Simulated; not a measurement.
# HgS: reflectivity and absorption

HgS, trigonal, space group P3₂21 (No. 154), with a = 4.145 Å and c = 9.496 Å. The response was computed with LDA, from independent transitions between the bands, on a mesh of 9 × 9 × 3 k-points with the bands interpolated in between, with Gaussian lines of 0.17 eV full width. The curves follow from the dielectric function for the field along the optic axis.

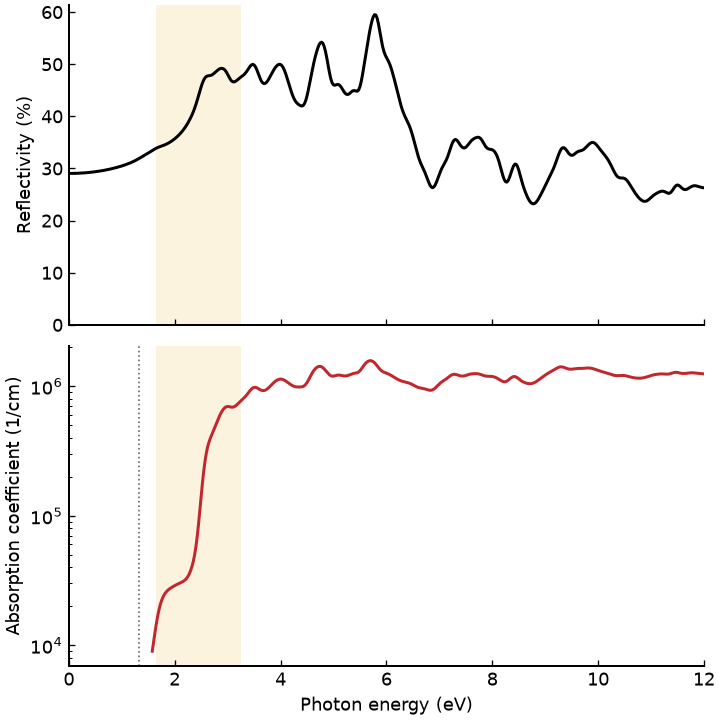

At normal incidence a surface in air reflects 30.5 % of light of 1.0 eV. In the range shown reflectivity peaks at 5.8 eV with 59 %. The dotted line marks the smallest vertical gap, 1.32 eV. The absorption curve is drawn from 1.6 eV on, since nearer the gap the width of the lines shapes it. At 2.5 eV the coefficient is 140000 per cm, so the intensity falls to 1/e within 69.7 nm. Visible light is shaded.

The attraction between electron and hole is left out; it would move strength to lower energies. Local fields are left out too. Two errors of the gap work against each other: LDA as a rule makes it too small, and leaving out spin–orbit coupling, which is sizeable for Hg, as a rule makes it too large.

Measured cost: 3.3 min on 4 threads of Intel Xeon at 2.50GHz (Skylake/Cascade Lake), shared host (SCF, optical response and bands, LDA, HgS, 6 atoms, k-mesh 6×6×3, cutoff 420 eV, dense mesh 9×9×3).
